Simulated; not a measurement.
## SiC (F-43m):Cu_Si, thermodynamic levels from a 54-atom cell

Aim: at which Fermi levels does Cu_Si in SiC (F-43m) change its charge? The model is a cell of 54 host atoms with 1 Si taken out and 1 Cu put in.

Method: place-levels on r2SCAN runs: charge-transition levels and formation energies with image-charge correction and potential alignment at the atomic sites; PAW set soft_1.

Experimental background.

For SiC, cubic 3C zincblende (literature value), “Insight into the structural, elastic and electronic properties of a new orthorhombic 6O-SiC polytype” (2020, pmc:7200658) quotes earlier work: band gap (indirect gap) 2.4 eV [literature value; measurement temperature and method not stated].

## 1. Starting point

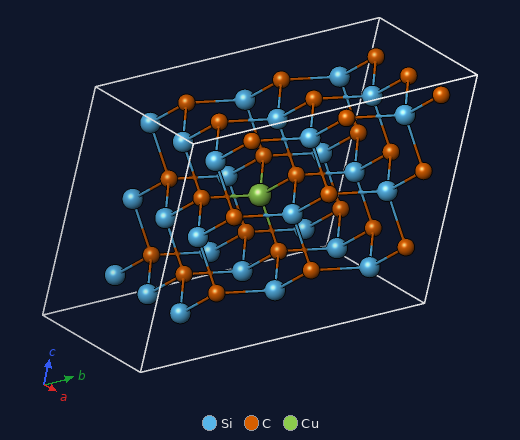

Start, viewed slightly off an axis; silicon blue, carbon orange, copper green.

The cell holds 54 atoms: 26 Si, 27 C and 1 Cu. Cell: a = 9.242 Å, b = 9.242 Å, c = 9.242 Å, α = 60.0°, β = 60.0°, γ = 60.0°. It derives from SiC (space group F-43m). Nearest the centre at fractional (0.333, 0.667, 0.667): Cu35 at 0.00 Å, C30 at 1.89 Å, C36 at 1.89 Å, C34 at 1.89 Å, C18 at 1.89 Å, Si25 at 3.08 Å, Si31 at 3.08 Å, Si23 at 3.08 Å.

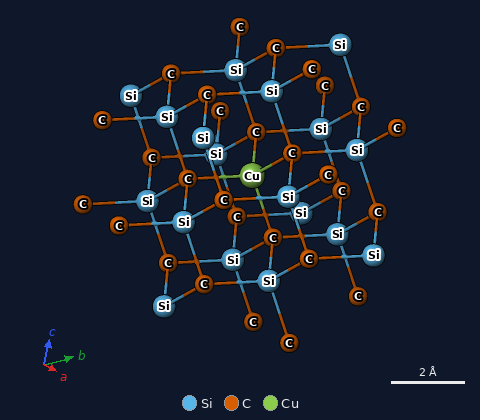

The atoms within 5 Å of the centre.

Coordinates:

```xyz
54
Lattice="0.0000 6.5349 6.5349 6.5349 0.0000 6.5349 6.5349 6.5349 0.0000" Properties=species:S:1:pos:R:3 pbc="T T T"
Si    0.0000    0.0000    0.0000
C     1.0891    1.0891    1.0891
Si    2.1783    2.1783    0.0000
C     3.2674    3.2674    1.0891
Si    4.3566    4.3566    0.0000
C     5.4457    5.4457    1.0891
Si    2.1783    0.0000    2.1783
C     3.2674    1.0891    3.2674
Si    4.3566    2.1783    2.1783
C     5.4457    3.2674    3.2674
Si    6.5349    4.3566    2.1783
C     7.6240    5.4457    3.2674
Si    4.3566    0.0000    4.3566
C     5.4457    1.0891    5.4457
Si    6.5349    2.1783    4.3566
C     7.6240    3.2674    5.4457
Si    8.7132    4.3566    4.3566
C     9.8023    5.4457    5.4457
Si    0.0000    2.1783    2.1783
C     1.0891    3.2674    3.2674
Si    2.1783    4.3566    2.1783
C     3.2674    5.4457    3.2674
Si    4.3566    6.5349    2.1783
C     5.4457    7.6240    3.2674
Si    2.1783    2.1783    4.3566
C     3.2674    3.2674    5.4457
Si    4.3566    4.3566    4.3566
C     5.4457    5.4457    5.4457
Si    6.5349    6.5349    4.3566
C     7.6240    7.6240    5.4457
Si    4.3566    2.1783    6.5349
C     5.4457    3.2674    7.6240
Si    6.5349    4.3566    6.5349
C     7.6240    5.4457    7.6240
Cu    8.7132    6.5349    6.5349
C     9.8023    7.6240    7.6240
Si    0.0000    4.3566    4.3566
C     1.0891    5.4457    5.4457
Si    2.1783    6.5349    4.3566
C     3.2674    7.6240    5.4457
Si    4.3566    8.7132    4.3566
C     5.4457    9.8023    5.4457
Si    2.1783    4.3566    6.5349
C     3.2674    5.4457    7.6240
Si    4.3566    6.5349    6.5349
C     5.4457    7.6240    7.6240
Si    6.5349    8.7132    6.5349
C     7.6240    9.8023    7.6240
Si    4.3566    4.3566    8.7132
C     5.4457    5.4457    9.8023
Si    6.5349    6.5349    8.7132
C     7.6240    7.6240    9.8023
Si    8.7132    8.7132    8.7132
C     9.8023    9.8023    9.8023
```

Screening for the image-charge correction: ε∞ = 7.06, ε0 = 10.43, computed on the host (DFPT, PBEsol, on the r2SCAN cell), and a cell off the functional's own equilibrium shifts the ionic part.

The cell's shortest repeat is 9.2 Å.

## 2. What was run first

Levels follow from differences of total energies between charge states, each relaxed by itself.

Random displacements of about 0.05 Å break the site symmetry at the start, so that the relaxation can reach a distorted minimum if there is one. Forces are taken on a 2×2×2 shifted mesh. The cell holds 1 electron more than the neutral one, with a uniform background that keeps it neutral on the whole.

The sampling was tested on the host first: at the k-points planned (1x1x1 shifted 0.25 0.25 0.25) its energy lies 0.119 eV an atom from the dense-mesh value, so the final energies take a denser sampling.

One of the inputs; charge, spin and start change from state to state.

File qm1.relax/input.yaml:

```yaml
crystal:
  lattice:
    - [0.0, 2.17829624, 2.17829624]
    - [2.17829624, 0.0, 2.17829624]
    - [2.17829624, 2.17829624, 0.0]
  atoms:
    - { symbol: Si, position: [0.0, 0.0, 0.0] }
    - { symbol: C, position: [0.25, 0.25, 0.25] }
  supercell: [3, 3, 3]
  defects: [{ substitution: { at: 34, symbol: Cu } }]
total_charge: -1
basis:
  ecutwfc: 500
  xc_grid: 2
hamiltonian:
  xc: r2scan
  pseudopotentials: { kind: paw, paw: { folder: soft_1 } }
kpoints:
  mp_grid: { grid: [2, 2, 2], shift: [0.5, 0.5, 0.5] }
scf:
  occupations: { method: fixed }
  max_iter: 60
output:
  forces: true
  charged_corrections: { epsilon: 7.06, static_epsilon: 10.43 }
relax:
  f_tol: 0.02
  max_steps: 80
  random_displacement: { amplitude: 0.05, seed: 6133 }
checkpoint:
  write: "../qm1.relax.run"
  compress: false
  write_wavefunctions: true
  write_every: 100000
```

Command:

```sh
$ dft run input.yaml --threads 4 --pin off --max-ram 7536MiB --backend cpu --events-out ev --progress --plain --runs-dir out
```

The run of this state that the levels use, under r2SCAN:

File qm1.point/input.yaml:

```yaml
crystal:
  checkpoint: "../qm1.relax.run"
  host: checkpoint
total_charge: -1
basis:
  ecutwfc: 500
  xc_grid: 2
hamiltonian:
  xc: r2scan
  pseudopotentials: { kind: paw, paw: { folder: soft_1 } }
kpoints:
  mp_grid: { grid: [2, 2, 2], shift: [0.5, 0.5, 0.5] }
scf:
  occupations: { method: fixed }
  max_iter: 60
output:
  forces: true
  eigenvalues: true
  charged_corrections:
    epsilon: 7.06
    static_epsilon: 10.43
    defect_position: [0.333333, 0.666667, 0.666667]
  eigenstates: { localisation: true }
  populations: true
  band_densities: [{ bands: [v1, v1] }, { bands: [c1, c1] }]
  write_density: true
  write_potential: true
  volumetric_format: npy
checkpoint:
  read: "../qm1.relax.run"
  write: "../qm1.point.run"
  compress: false
  write_wavefunctions: false
  write_every: 100000
```

Relaxations under r2SCAN at a 2×2×2 shifted mesh; times on 4 threads of Arm Neoverse V2, shared host:

```csv
charge,moment (μB),occupations,outcome,steps,largest displacement against the far atoms (Å),time
−1,0,fixed,converged,10,0.12,4.2 min
−1,2,fixed,converged,5,0.12,5 min
0,1,fixed,converged,6,0.12,6.2 min
+1,0,fixed,converged,5,0.12,2.4 min
+1,2,fixed,converged,6,0.11,5.4 min
```

Single points under r2SCAN at a 2×2×2 shifted mesh; times on 4 threads of Arm Neoverse V2, shared host:

```csv
charge,moment (μB),occupations,outcome,time
−1,0,fixed,converged,31 s
−1,2,fixed,converged,49 s
0,1,fixed,converged,51 s
+1,0,fixed,converged,21 s
+1,2,fixed,converged,46 s
```

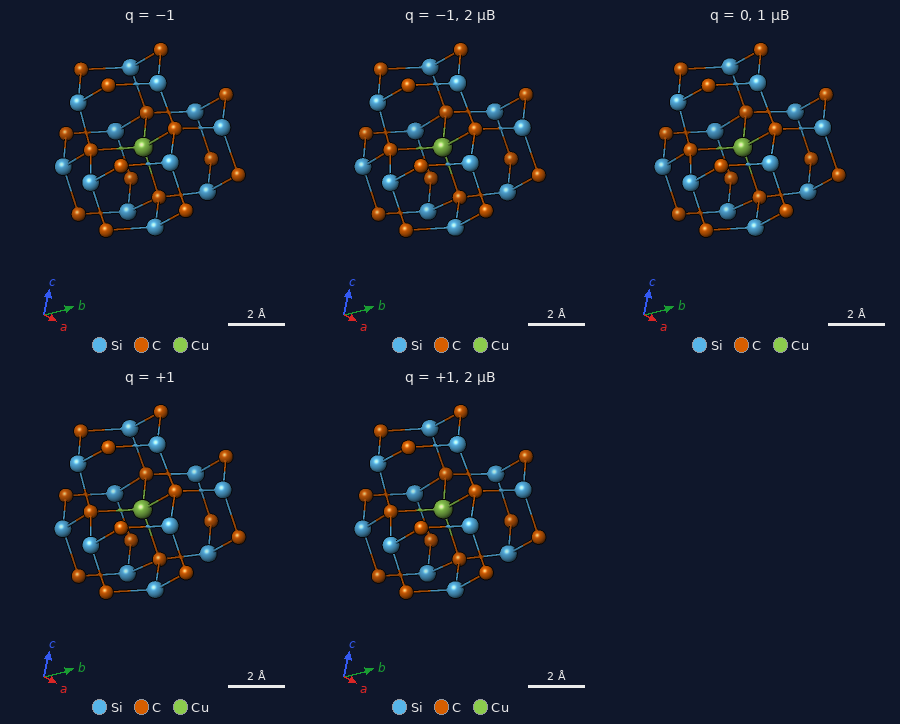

The structures near the centre after relaxation with r2SCAN, by charge.

Distances (Å) from Cu35 to the nearest atoms after relaxation with r2SCAN:

```csv
charge,moment (μB),1.,2.,3.,4.,5.,6.
−1,0,C 1.98,C 2.00,C 2.01,C 2.01,Si 3.03,Si 3.04
−1,2,C 2.00,C 2.00,C 2.00,C 2.01,Si 3.07,Si 3.07
0,1,C 2.00,C 2.00,C 2.00,C 2.00,Si 3.08,Si 3.08
+1,0,C 2.00,C 2.00,C 2.00,C 2.01,Si 3.07,Si 3.07
+1,2,C 1.98,C 2.00,C 2.00,C 2.00,Si 3.07,Si 3.08
```

## 3. Levels against the band edges, r2SCAN

A charged cell interacts with its images and the background, and its potential has another zero than the host's. place-levels removes the first by a point-charge model, screened by the static dielectric constant since the ions have relaxed around the charge, and the second by comparing potentials at atoms far from the defect.

The host is a run of the defect-free crystal in the same cutoffs, grids and k-points, so that basis and sampling errors cancel in part in the differences. The host is run in a cell of 2 atoms on a matching mesh. Its band edges are searched through the zone by a band path, so the gap is smaller than, or equal to, that on the mesh. Chemical potentials are energies per atom of Si (diamond) and Cu (fcc), run with the same functional and cutoff.

File levels.point.yaml:

```yaml
host:
  run: host.point.run
states: [qm1.point.run, qm1_M2.point.run, q0_M1.point.run, qp1.point.run, qp1_M2.point.run]
geometry_from:
  qm1.point.run: qm1.relax.run
  qm1_M2.point.run: qm1_M2.relax.run
  q0_M1.point.run: q0_M1.relax.run
  qp1.point.run: qp1.relax.run
  qp1_M2.point.run: qp1_M2.relax.run
  host.point.run: host.relax.run
chemical_potentials:
  Si:
    energy: -639.06578
    dataset: <sha256 of the dataset>
  Cu:
    energy: -6631.253193
    dataset: "<sha256 of the dataset>"
epsilon: 7.06
static_epsilon: 10.43
vertical:
  - { from: qm1.point.run, to: qm1.point_neutral.run }
  - { from: qm1_M2.point.run, to: qm1_M2.point_neutral.run }
  - { from: qp1.point.run, to: qp1.point_neutral.run }
  - { from: qp1_M2.point.run, to: qp1_M2.point_neutral.run }
```

Command:

```sh
$ dft place-levels levels.point.yaml -- --threads 4 --pin off --max-ram 7536MiB
```

Numbers of over 12 decimals in the logs are rounded to 6 here.

The program printed:

```text
[... repeated set-up lines and file paths are left out, and long positions are rounded to six places ...]
(+1/0) 0.353 eV above the valence edge, 1.357 eV under the conduction edge
(0/-1) 0.927 eV above the valence edge, 0.783 eV under the conduction edge
formation energy of charge +1: +4.890 eV with the Fermi level at the valence edge
formation energy of charge 0: +5.243 eV with the Fermi level at the valence edge
formation energy of charge -1: +6.170 eV with the Fermi level at the valence edge
vertical -1 to 0: no energy, since no alignment is typed
  the change from vertical[0].from (qm1.point.run) to vertical[0].to (qm1.point_neutral.run): by its potential at epsilon 7.06 it stands at 0.397 0.727 0.731, with an rms radius of about 1.9 Å (1.1 1.1 1.1 Å across the planes of the cell's vectors); [...]
vertical -1 to 0: no energy, since no alignment is typed
  the change from vertical[1].from (qm1_M2.point.run) to vertical[1].to (qm1_M2.point_neutral.run): by its potential at epsilon 7.06 it stands at 0.395 0.732 0.731, with an rms radius of about 2.3 Å (1.3 1.3 1.3 Å across the planes of the cell's vectors); [...]
vertical +1 to 0: no energy, since no alignment is typed
  the change from vertical[2].from (qp1.point.run) to vertical[2].to (qp1.point_neutral.run): by its potential at epsilon 7.06 it stands at 0.406 0.744 0.740, with an rms radius of about 2.2 Å (1.3 1.3 1.3 Å across the planes of the cell's vectors); [...]
vertical +1 to 0: no energy, since no alignment is typed
  the change from vertical[3].from (qp1_M2.point.run) to vertical[3].to (qp1_M2.point_neutral.run): by its potential at epsilon 7.06 it stands at 0.389 0.727 0.726, with an rms radius of about 2.2 Å (1.3 1.3 1.2 Å across the planes of the cell's vectors); [...]
[...]
of states[2] (q0_M1.point.run): its alignment with the host at atomic sites is doubtful: the mean over the far sites moves by -0.0502 eV from their farther parts to their nearer, more than 0.05 eV. [...]
  of states[1] (qm1_M2.point.run): it parts from the run at its places by a charge that spreads by about 1.3 Å along one vector (1.3 Å or more is wide), by its potential at epsilon 7.06, taken for that of held ions (one typed too small widens it), where the [...]
  of states[4] (qp1_M2.point.run): it parts from the run at its places by a charge that spreads by about 1.3 Å along one vector (1.3 Å or more is wide), by its potential at epsilon 7.06, taken for that of held ions (one typed too small widens it), where the [...]
  of states[0] (qm1.point.run): its alignment with the host at atomic sites is doubtful: the mean over the far sites moves by +0.1024 eV from their farther parts to their nearer, more than 0.05 eV. [...]
  of vertical[0].from (qm1.point.run): band_overlap_at_count; of the run under geometry_from: band_overlap_at_count
  of vertical[0].to (qm1.point_neutral.run): band_overlap_at_count; stability_check_not_made
  of vertical[1].from (qm1_M2.point.run): stability_check_not_made; [...]
  of vertical[1].to (qm1_M2.point_neutral.run): it set out from the moments of a save, which an earlier run chose (saved_moments_taken); band_overlap_at_count; seeded_moment_not_kept; stability_check_not_made
  of vertical[2].from (qp1.point.run): it parts from the run at its places by a charge that spreads by about 1.3 Å along one vector (1.3 Å or more is wide), by its potential at epsilon 7.06, taken for that of held ions (one typed too small widens it), where [...]
  of vertical[2].to (qp1.point_neutral.run): band_overlap_at_count; stability_check_not_made
  of vertical[3].from (qp1_M2.point.run): band_overlap_at_count; stability_check_not_made; of the run under geometry_from: band_overlap_at_count; [...]
  of vertical[3].to (qp1_M2.point_neutral.run): it set out from the moments of a save, which an earlier run chose (saved_moments_taken); band_overlap_at_count; stability_check_not_made
```

The job ended after 0.44 s (4 threads of Arm Neoverse V2, shared host).

Levels between the charges placed, in eV above the valence top:

```csv
,gap (eV),(+1/0),(0/−1)
r2SCAN,1.71,0.35,0.93
```

Corrections by state:

```csv
charge,moment (μB),image terms and alignment (eV),band filling (eV),ε used,"over the lowest of its charge, as the program ranks them, band filling apart (eV)"
+1,0.0,0.181,-,10.43,0.000
0,1.0,0.000,-,-,0.000
−1,2.0,0.171,-,10.43,0.000
+1,2.0,0.200,-,10.43,0.219
−1,0.0,0.179,-,10.43,0.246
```

The charged structures listed were also run neutral, and place-levels reads from each pair, by the potential or the spins, how wide the charge is by which they differ; that can be the carrier of either run.

```csv
charge,rms radius (Å),spread where it is widest against the cell (Å),wide from (Å),reading
+1,2.2,1.31,1.31,narrow
−1,2.3,1.32,1.31,wide
```

The neutral runs of these pairs need not share the spin of the lowest neutral state, and very wide values only mean spread over the cell.

From the program's caveats on the states, each cut to its opening words:

- charge +1, −1 (2 μB), +1 (2 μB): it parts from the run at its places by a charge that spreads by about 1.3 Å along one vector (1.3 Å or more is wide), by its potential at epsilon 7.06, taken [...]
- charge +1: its alignment with the host at atomic sites is doubtful: the mean over the far sites moves by -0.2296 eV from their farther parts to their nearer, more than [...]
- charge 0 (1 μB): its alignment with the host at atomic sites is doubtful: the mean over the far sites moves by -0.0502 eV from their farther parts to their nearer, more than [...]
- charge 0 (1 μB), +1 (2 μB), −1: filled levels lie above empty ones at the fixed electron count
- charge 0 (1 μB), −1 (2 μB), +1 (2 μB): flagged: stability check not made
- charge −1 (2 μB): its alignment with the host at atomic sites is doubtful: the mean over the far sites moves by +0.1117 eV from their farther parts to their nearer, more than [...]
- charge +1 (2 μB): its alignment with the host at atomic sites is doubtful: the mean over the far sites moves by -0.1756 eV from their farther parts to their nearer, more than [...]
- charge −1: its alignment with the host at atomic sites is doubtful: the mean over the far sites moves by +0.1024 eV from their farther parts to their nearer, more than [...]

The host's formation energy from the elements is -0.356 eV per atom; it sets how far the chemical potentials can move.

Limit set by the element alone; other compounds of these elements are not counted. Chemical potentials from the elements' reference states: C 0.00 eV, Si -0.71 eV, Cu 0.00 eV. Formation energies (C-rich), with the Fermi level at the valence top and at the conduction bottom (gap 1.71 eV):

```csv
charge,at valence top (eV),at conduction bottom (eV),correction included (eV)
+1,4.18,5.89,0.18
0,4.53,4.53,0.00
−1,5.46,3.75,0.17
```

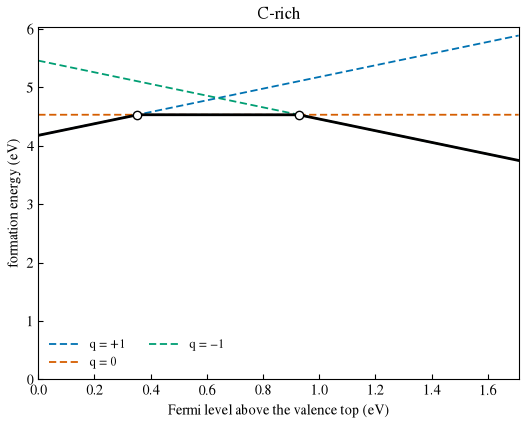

Formation energy against Fermi level; the thick line follows the lowest charge state and circles mark the transition levels.

Limit set by the element alone; other compounds of these elements are not counted. Chemical potentials from the elements' reference states: Si 0.00 eV, C -0.71 eV, Cu 0.00 eV. Formation energies (Si-rich), with the Fermi level at the valence top and at the conduction bottom (gap 1.71 eV):

```csv
charge,at valence top (eV),at conduction bottom (eV),correction included (eV)
+1,4.89,6.60,0.18
0,5.24,5.24,0.00
−1,6.17,4.46,0.17
```

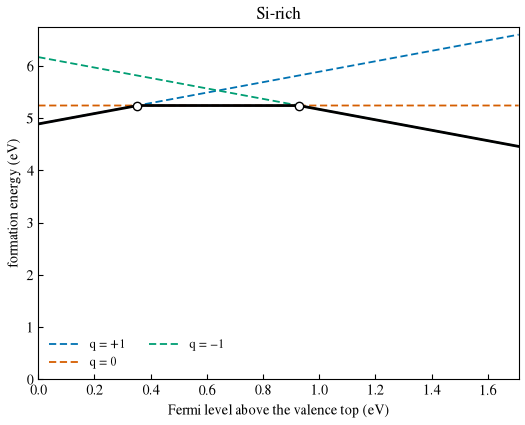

Formation energy against Fermi level; the thick line follows the lowest charge state and circles mark the transition levels.

The charge transition levels (eV, zero at the valence-band top of the host):

```csv
,conduction bottom,valence top
Cu_Si,1.71,0.00
```

```csv
,level,energy (eV)
Cu_Si,(+1/0),0.35
Cu_Si,(0/−1),0.93
```

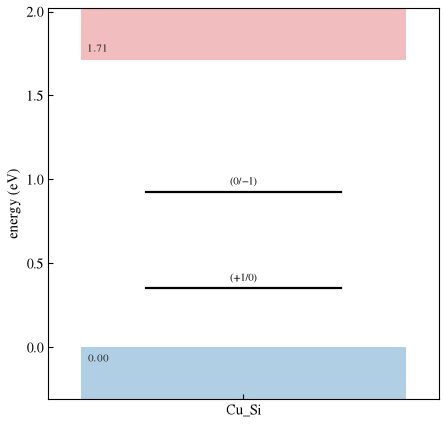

Charge transition levels. Shaded: valence and conduction bands.

## 4. Summary of results

| Property | Result |
| --- | --- |
| gap of the host | 1.71 eV (r2SCAN) |
| level (plus 1/0) | 0.35 eV above the valence top |
| level (0/minus 1) | 0.93 eV above the valence top |
| lowest of the charges placed, just above the valence top (0.02 eV) | +1 |
| lowest of the charges placed, just below the conduction bottom (0.02 eV) | −1 |
| lowest formation energy at mid-gap of the charges run, C-rich | 4.53 eV |
| lowest formation energy at mid-gap of the charges run, Si-rich | 5.24 eV |

**Reading.** Of the charges placed (−1, 0 and +1), the lowest changes at 0.35 eV (+1/0) and 0.93 eV (0/−1) above the valence top, in a gap of 1.71 eV. Charges above +1 and below −1 were not placed, so these runs say nothing of levels that involve them. States placed: +1 at 0 μB and 2 μB; 0 at 1 μB; −1 at 2 μB and 0 μB. Other spin states or structures, where not listed, weren't placed. Cu is taken at its element; compounds, which aren't counted here, bound the chemical potentials and would shift these formation energies. The program doubts the alignment of potentials for at least one state, a sign that the cell is small. Limits: r2SCAN makes the gap too small and tends to spread out bound carriers.

Computed beside measured:

| quantity | measured | r2SCAN |
| --- | --- | --- |
| band gap (least gap of the host) (eV) | 2.4 | 1.71 (-0.69 eV) |

Measured values from pmc:7200658 (2020).

**Verdict.** The band gap is off by -0.69 eV: a clear miss. Local and semilocal functionals usually give gaps below the measured ones. Zero-point and thermal motion shift the measured gap.

[Logs are printed without paths, hosts, clocks, repeated set-up lines and the standing remarks that a program may print on its own settings, such as how far it seeks lower states.]

[Hosts, paths, dates, database ids (printed as entryN), source tags and the programs' standing remarks are cut or masked in the printed files.]

[Where a table of states has a column of steps, it counts the stored structures, which are thinned; the runs took as many ionic steps or more.]

[A defect's name tells the site on which it was built; relaxed atoms can leave that site.]

[For some hosts the program warned that the k-mesh of the response run may be too coarse for force constants and the static dielectric constant; such warnings are not shown here.]
